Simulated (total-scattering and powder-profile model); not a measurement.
# The size of a Mo₅Si₃ particle from small-angle scattering

A sphere 3 nm across, with 991 atoms, was cut from crystalline Mo₅Si₃, and its scattering of X-rays was summed over all pairs of atoms. It lies in vacuum.

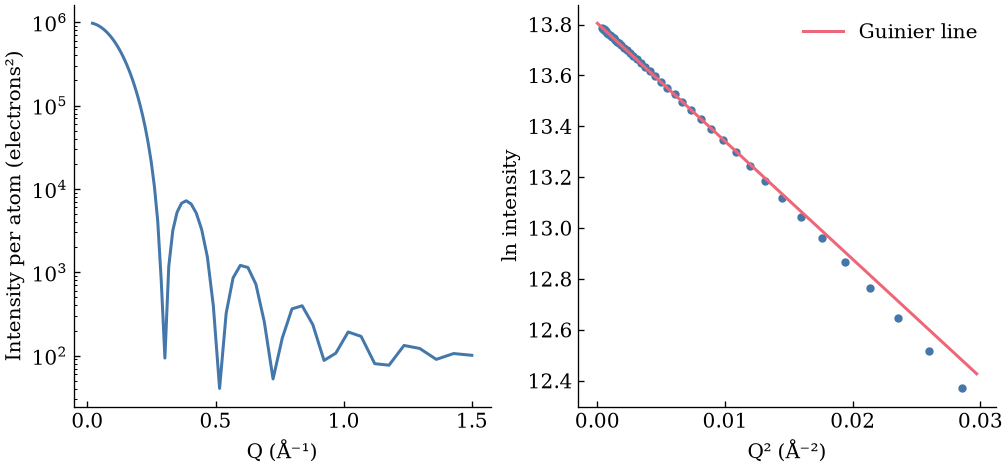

At small Q the intensity follows exp(−Q²R_g²/3). The slope of ln I against Q² is −46.4 Å², so R_g = √(3 × 46.4) = 11.8 Å; the atoms' positions give 11.6 Å. For a smooth sphere R_g = √(3/5) R, 11.6 Å for the radius of 15 Å. The first minimum, at 0.30 Å⁻¹, tells the size too: a sphere has it where QR = 4.49, so R = 14.9 Å.

Values given without a source come from calculations.
